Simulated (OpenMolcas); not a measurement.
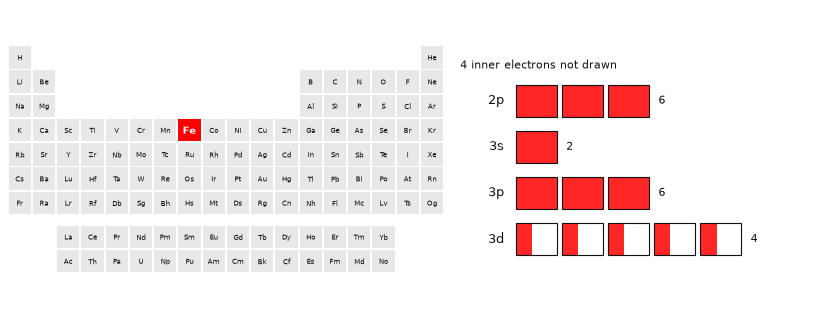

Left, the place of iron in the periodic table; right, the outer shells of the leading configuration of the lowest level: a box for each of the 2l + 1 orbitals, shaded by the share of the shell that is filled, with the electron count at the right.

Fe⁴⁺: multiconfigurational calculation (part 1 of 2)

- system: Fe⁴⁺, among 6 point charges of −2 e at 1.95 Å, trigonal prism (D3h), axial distortion 1.17, whose field is part of the energies.
- method: state-averaged CASSCF, active space 4 electrons in the shell 3d, basis ANO-RCC-VDZP, DKH2 scalar Hamiltonian, spin-orbit coupling by RASSI with atomic mean-field integrals (OpenMolcas)

Input file:
```
&GATEWAY
Coord
1

Fe 0.0 0.0 0.0
Basis=ANO-RCC-VDZP
Group=NoSym
NoMove
AngMom=0.0 0.0 0.0
AMFI
XField
6 Angstrom 0
1.643643 0.000000 1.049255 -2.000000
-0.821822 1.423437 1.049255 -2.000000
-0.821822 -1.423437 1.049255 -2.000000
1.643643 0.000000 -1.049255 -2.000000
-0.821822 1.423437 -1.049255 -2.000000
-0.821822 -1.423437 -1.049255 -2.000000
&SEWARD
&RASSCF
FileOrb=start.orb
Symmetry=1
Spin=5
nActEl=4 0 0
Inactive=9
Ras2=5
CIRoot=5 5 1
SDav=5
CIMx=300
Iter=120 100
PrWF=0.3
OrbListing=Nothing
MaxOrb=0
>>> COPY $Project.JobIph JOB001
&RASSCF
FileOrb=start.orb
Symmetry=1
Spin=3
nActEl=4 0 0
Inactive=9
Ras2=5
CIRoot=45 45 1
SDav=45
CIMx=300
Iter=120 100
PrWF=0.3
OrbListing=Nothing
MaxOrb=0
>>> COPY $Project.JobIph JOB002
&RASSCF
FileOrb=start.orb
Symmetry=1
Spin=1
nActEl=4 0 0
Inactive=9
Ras2=5
CIRoot=50 50 1
SDav=50
CIMx=300
Iter=120 100
PrWF=0.3
OrbListing=Nothing
MaxOrb=0
>>> COPY $Project.JobIph JOB003
&RASSI
NrOfJobIphs=3 5 45 50
1 2 3 4 5
1 2 3 4 5 6 7 8 9 10 11 12 13 14 15 16 17 18 19 20 21 22 23 24 25 26 27
28 29 30 31 32 33 34 35 36 37 38 39 40 41 42 43 44 45
1 2 3 4 5 6 7 8 9 10 11 12 13 14 15 16 17 18 19 20 21 22 23 24 25 26 27
28 29 30 31 32 33 34 35 36 37 38 39 40 41 42 43 44 45 46 47 48 49 50
IphNames
JOB001
JOB002
JOB003
EJob
SpinOrbit
DIPRint=1.0
SOCoupling=1000.0
Subsets=2
Property=9
'ANGMOM' 1 'ANGMOM' 2 'ANGMOM' 3 'MLTPL  1' 1 'MLTPL  1' 2 'MLTPL  1' 3
'AMFI' 1 'AMFI' 2 'AMFI' 3
SOProperty=3
'ANGMOM' 1 'ANGMOM' 2 'ANGMOM' 3
```

The file start.orb holds starting orbitals from an earlier step. A driver script formed the levels outside the program, from RASSI's spin-orbit matrix and the active-space energies, averaged over the components of each term or state.

Command:
```bash
OMP_NUM_THREADS=1 MOLCAS_MEM=1689 MOLCAS_PROJECT=a pymolcas a.inp > a.log  # once for each step of the input, in one work folder
```

Output (extracts):
```
--- SEWARD ---
Basis set label: FE.ANO-RCC...5S4P2D1F.

      Electronic valence basis set:
      ------------------
      Associated Effective Charge  26.000000 au
      Associated Actual Charge     26.000000 au
      Nuclear Model: Point charge

      Shell  nPrim  nBasis  Cartesian Spherical Contaminant
         s      21       5        X
         p      15       4        X
         d      10       2                 X
         f       6       1                 X
                  Relativistic Douglas-Kroll-Hess integrals:
                    - DKH order of Hamiltonian: 2
                    - DKH order of Properties : 0
                  Atomic mean-field integrals
--- RASSCF ---
Wave function specifications:
      -----------------------------

      Number of closed shell electrons          18
      Number of electrons in active shells       4
      Max number of holes in RAS1 space          0
      Max nr of electrons in RAS3 space          0
      Number of inactive orbitals                9
      Number of active orbitals                  5
      Number of secondary orbitals              20
      Spin quantum number                      2.0
      State symmetry                             1
Orbital specifications:
      -----------------------

      Symmetry species                           1
                                                 a
      Frozen orbitals                            0
      Inactive orbitals                          9
      Active orbitals                            5
      RAS1 orbitals                              0
      RAS2 orbitals                              5
      RAS3 orbitals                              0
      Secondary orbitals                        20
      Deleted orbitals                           0
      Number of basis functions                 34
      Number of CSFs                             5
      Number of root(s) required                 5
      Iter CI   SX   CI       RASSCF       Energy    max ROT     max BLB   max BLB  Level Ln srch  Step   QN
          iter iter root      energy       change     param      element    value   shift minimum  type update
 Nr of preliminary CI iterations:   1
      Total energies have been shifted. Add                -1000.00 au
        1   1    7    0  -279.94063464    0.00E+00  -2.33E-01*   7  20 1 -6.53E-01*  0.00   0.00    SX    NO
        2   1    7    0  -280.50866756   -5.68E-01* -2.53E-02    9  22 1  2.40E-01*  0.11   0.00    SX    NO
        3   1    7    0  -280.52535790   -1.67E-02* -1.99E-02    7  20 1 -3.07E-02*  0.03   0.00    SX    NO
        4   1    7    0  -280.52678449   -1.43E-03* -7.98E-03    9  22 1  2.08E-02*  0.06   0.00    SX    NO
        5   1    7    0  -280.52707216   -2.88E-04* -2.49E-03    7  20 1 -8.63E-03*  0.05   0.69    QN   YES
        6   1    5    0  -280.52714325   -7.11E-05* -5.61E-05    7  14 1  8.32E-05   0.05   1.01    QN   YES
        7   1    4    0  -280.52714327   -1.44E-08*  4.25E-05    8  10 1 -2.62E-05   0.05   0.89    QN   YES
        8   1    4    0  -280.52714327   -1.48E-09  -1.68E-05   12  16 1 -1.02E-05   0.05   0.80    QN   YES
      Convergence after  8 iterations
        9   1    4    0  -280.52714327   -2.76E-10  -1.68E-05   10  18 1 -2.89E-06   0.05   0.80    QN   YES
      Natural orbitals and occupation numbers for root  1
      sym 1:  -0.000000   1.000000   1.000000   1.000000   1.000000
      Natural orbitals and occupation numbers for root  2
      sym 1:   1.000000   1.000000   1.000000   1.000000  -0.000000
      Natural orbitals and occupation numbers for root  3
      sym 1:   1.000000   1.000000   1.000000  -0.000000   1.000000
::    RASSCF root number  1 Total energy:  -1280.53063575
::    RASSCF root number  2 Total energy:  -1280.53063574
::    RASSCF root number  3 Total energy:  -1280.52772511
::    RASSCF root number  4 Total energy:  -1280.52772508
::    RASSCF root number  5 Total energy:  -1280.51899466
--- RASSCF ---
Wave function specifications:
      -----------------------------

      Number of closed shell electrons          18
      Number of electrons in active shells       4
      Max number of holes in RAS1 space          0
      Max nr of electrons in RAS3 space          0
      Number of inactive orbitals                9
      Number of active orbitals                  5
      Number of secondary orbitals              20
      Spin quantum number                      1.0
      State symmetry                             1
Orbital specifications:
      -----------------------

      Symmetry species                           1
                                                 a
      Frozen orbitals                            0
      Inactive orbitals                          9
      Active orbitals                            5
      RAS1 orbitals                              0
      RAS2 orbitals                              5
      RAS3 orbitals                              0
      Secondary orbitals                        20
      Deleted orbitals                           0
      Number of basis functions                 34
      Number of CSFs                            45
      Number of root(s) required                45
      Iter CI   SX   CI       RASSCF       Energy    max ROT     max BLB   max BLB  Level Ln srch  Step   QN
          iter iter root      energy       change     param      element    value   shift minimum  type update
 Nr of preliminary CI iterations:   1
      Total energies have been shifted. Add                -1000.00 au
        1   1    7    0  -280.34017073    0.00E+00  -1.48E-02   12  25 1 -1.72E-02*  0.05   0.00    SX    NO
        2   1    7    0  -280.34102823   -8.58E-04* -4.29E-03    9  20 1 -1.40E-02*  0.03   0.00    SX    NO
        3   1    7    0  -280.34112366   -9.54E-05* -2.16E-03    9  20 1  4.89E-03*  0.04   0.00    SX    NO
        4   1    6    0  -280.34114239   -1.87E-05* -9.41E-04    9  20 1 -2.32E-03*  0.04   0.00    SX    NO
        5   1    6    0  -280.34114612   -3.73E-06* -2.93E-04    7  22 1  1.03E-03*  0.04   0.69    QN   YES
        6   1    4    0  -280.34114707   -9.50E-07* -4.98E-05   12  16 1  1.72E-05   0.04   1.00    QN   YES
        7   1    4    0  -280.34114707   -2.40E-10  -2.21E-05   12  16 1 -1.37E-05   0.04   0.56    QN   YES
      Convergence after  7 iterations
        8   1    4    0  -280.34114707   -4.22E-10  -2.21E-05    9  14 1 -2.59E-07   0.04   0.56    QN   YES
      Natural orbitals and occupation numbers for root  1
      sym 1:   0.389629   0.389630   1.567618   0.826562   0.826562
      Natural orbitals and occupation numbers for root  2
      sym 1:   0.395010   0.841785   1.272023   0.751588   0.739593
      Natural orbitals and occupation numbers for root  3
      sym 1:   0.753352   0.395010   1.271978   0.841785   0.737874
::    RASSCF root number  1 Total energy:  -1280.41149916
::    RASSCF root number  2 Total energy:  -1280.40967386
::    RASSCF root number  3 Total energy:  -1280.40967385
::    RASSCF root number  4 Total energy:  -1280.40671933
::    RASSCF root number  5 Total energy:  -1280.40671933
::    RASSCF root number  6 Total energy:  -1280.40621553
::    RASSCF root number  7 Total energy:  -1280.40618903
::    RASSCF root number  8 Total energy:  -1280.40599872
::    RASSCF root number  9 Total energy:  -1280.40599872
::    RASSCF root number 10 Total energy:  -1280.40289809
::    RASSCF root number 11 Total energy:  -1280.40289809
::    RASSCF root number 12 Total energy:  -1280.39501745
::    RASSCF root number 13 Total energy:  -1280.39149159
::    RASSCF root number 14 Total energy:  -1280.39149158
::    RASSCF root number 15 Total energy:  -1280.38771795
::    RASSCF root number 16 Total energy:  -1280.38769091
::    RASSCF root number 17 Total energy:  -1280.38731083
::    RASSCF root number 18 Total energy:  -1280.38731083
::    RASSCF root number 19 Total energy:  -1280.38580377
::    RASSCF root number 20 Total energy:  -1280.38580377
::    RASSCF root number 21 Total energy:  -1280.38476567
::    RASSCF root number 22 Total energy:  -1280.37619260
::    RASSCF root number 23 Total energy:  -1280.37614910
::    RASSCF root number 24 Total energy:  -1280.37526666
::    RASSCF root number 25 Total energy:  -1280.37526666
::    RASSCF root number 26 Total energy:  -1280.37166561
::    RASSCF root number 27 Total energy:  -1280.37166561
::    RASSCF root number 28 Total energy:  -1280.37138906
::    RASSCF root number 29 Total energy:  -1280.37138905
::    RASSCF root number 30 Total energy:  -1280.37109445
--- RASSCF ---
Wave function specifications:
      -----------------------------

      Number of closed shell electrons          18
      Number of electrons in active shells       4
      Max number of holes in RAS1 space          0
      Max nr of electrons in RAS3 space          0
      Number of inactive orbitals                9
      Number of active orbitals                  5
      Number of secondary orbitals              20
      Spin quantum number                      0.0
      State symmetry                             1
Orbital specifications:
      -----------------------

      Symmetry species                           1
                                                 a
      Frozen orbitals                            0
      Inactive orbitals                          9
      Active orbitals                            5
      RAS1 orbitals                              0
      RAS2 orbitals                              5
      RAS3 orbitals                              0
      Secondary orbitals                        20
      Deleted orbitals                           0
      Number of basis functions                 34
      Number of CSFs                            50
      Number of root(s) required                50
      Iter CI   SX   CI       RASSCF       Energy    max ROT     max BLB   max BLB  Level Ln srch  Step   QN
          iter iter root      energy       change     param      element    value   shift minimum  type update
 Nr of preliminary CI iterations:   1
      Total energies have been shifted. Add                -1000.00 au
        1   1    7    0  -280.24864502    0.00E+00  -6.69E-03   11  24 1 -8.41E-03*  0.04   0.00    SX    NO
        2   1    7    0  -280.24886749   -2.22E-04* -1.92E-03    9  20 1 -7.25E-03*  0.03   0.00    SX    NO
        3   1    6    0  -280.24889271   -2.52E-05*  9.71E-04    9  20 1  2.53E-03*  0.03   0.00    SX    NO
        4   1    6    0  -280.24889762   -4.92E-06* -4.24E-04    9  20 1 -1.21E-03*  0.03   0.00    SX    NO
        5   1    5    0  -280.24889861   -9.83E-07* -1.32E-04    7  22 1  5.34E-04*  0.03   0.69    QN   YES
        6   1    4    0  -280.24889886   -2.50E-07* -1.30E-05   12  16 1  4.45E-06   0.03   1.00    QN   YES
        7   1    4    0  -280.24889886   -3.12E-11  -5.46E-06   12  16 1 -3.22E-06   0.03   0.57    QN   YES
      Convergence after  7 iterations
        8   1    4    0  -280.24889886   -3.64E-11  -5.46E-06    9  14 1 -5.03E-08   0.03   0.57    QN   YES
      Natural orbitals and occupation numbers for root  1
      sym 1:   0.993478   0.134954   0.133639   1.744448   0.993481
      Natural orbitals and occupation numbers for root  2
      sym 1:   0.993482   0.133640   0.134953   1.744448   0.993478
      Natural orbitals and occupation numbers for root  3
      sym 1:   0.799764   0.568032   0.568028   1.264410   0.799767
::    RASSCF root number  1 Total energy:  -1280.35107577
::    RASSCF root number  2 Total energy:  -1280.35107577
::    RASSCF root number  3 Total energy:  -1280.34896621
::    RASSCF root number  4 Total energy:  -1280.34893432
::    RASSCF root number  5 Total energy:  -1280.34816924
::    RASSCF root number  6 Total energy:  -1280.34716215
::    RASSCF root number  7 Total energy:  -1280.34716215
::    RASSCF root number  8 Total energy:  -1280.34692663
::    RASSCF root number  9 Total energy:  -1280.34692663
::    RASSCF root number 10 Total energy:  -1280.34582550
::    RASSCF root number 11 Total energy:  -1280.34582550
::    RASSCF root number 12 Total energy:  -1280.33814191
::    RASSCF root number 13 Total energy:  -1280.33814191
::    RASSCF root number 14 Total energy:  -1280.33658098
::    RASSCF root number 15 Total energy:  -1280.33658089
::    RASSCF root number 16 Total energy:  -1280.33526605
::    RASSCF root number 17 Total energy:  -1280.33446493
::    RASSCF root number 18 Total energy:  -1280.33446493
::    RASSCF root number 19 Total energy:  -1280.33223720
::    RASSCF root number 20 Total energy:  -1280.33223719
::    RASSCF root number 21 Total energy:  -1280.33047118
::    RASSCF root number 22 Total energy:  -1280.33043461
::    RASSCF root number 23 Total energy:  -1280.30356184
::    RASSCF root number 24 Total energy:  -1280.29297689
::    RASSCF root number 25 Total energy:  -1280.29297687
::    RASSCF root number 26 Total energy:  -1280.28511349
::    RASSCF root number 27 Total energy:  -1280.28511349
::    RASSCF root number 28 Total energy:  -1280.28462122
::    RASSCF root number 29 Total energy:  -1280.25373490
::    RASSCF root number 30 Total energy:  -1280.25250800
```

(Continued in part 2.) Outcome of the run: converged.

Time and hardware: the OpenMolcas run behind this took 32 s on one thread of Intel Xeon Platinum 8259CL (Skylake/Cascade Lake). The host was shared, so the time is rough.
